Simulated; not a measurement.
# Simulated emission lines of BN

BN, hexagonal, space group P6₃/mmc (No. 194), with a = 2.498 Å and c = 6.636 Å. Calculated with the PBE functional (a plane-wave cutoff of 1320 eV and 12 × 12 × 4 k-points); the density of states was taken on 24 × 24 × 8 k-points. Each emission line was made from the density of states around the emitting atom, broadened by 0.3 eV (Gaussian, full width), by the core hole's lifetime and by 0.03 eV more for each eV of depth, for the lifetime of the hole that is left in the band, without transition matrix elements; energies count from the valence-band top, not from the core level.

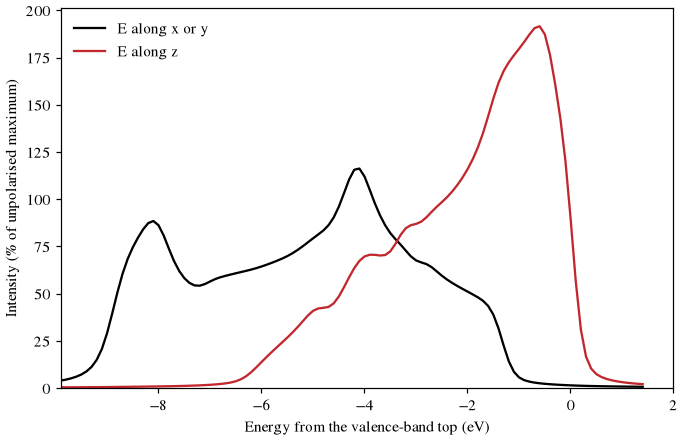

Peaks of over 60 % of a curve's maximum lie at −8.1 and −4.1 eV with E along x or y; −0.6 eV with E along z. The N K line shows p states of N, and light polarised along an axis picks the p orbitals that point along it. The difference between the curves is the anisotropy of these orbitals in the crystal.

The run (SCF, bands and DOS, PBE, BN, 4 atoms, k-mesh 12×12×4, cutoff 1320 eV, dense mesh 24×24×8) took 52 s on 2 threads of AMD EPYC 7R43 (Zen 3), shared host.
